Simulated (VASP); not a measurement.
# Density of states of Ba

Barium (Ba) in the cubic space group Im3̄m, a = 4.939 Å. Calculated in VASP with the rev-vdW-DF2 functional (9 × 9 × 9 k-points). The cell was relaxed with rev-vdW-DF2. Zero is the Fermi level.

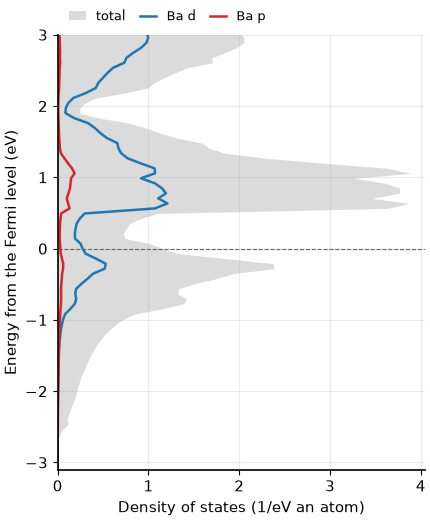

The density of states at the Fermi level is 1.2 per eV and atom. From about −2.6 eV up to zero the filled states follow one another without a break and hold 2 electrons an atom. The run's other 8 electrons an atom lie deeper. What lies between the atoms' spheres is in the total alone. Spin–orbit coupling isn't included.

Cost of the run (VASP, SCF and DOS, rev-vdW-DF2, Ba, 1 atom, k-mesh 9×9×9, cutoff 400 eV): 33 s of wall time on 2 MPI ranks of Intel Xeon Platinum 8375C at 2.90GHz (Ice Lake), shared host.
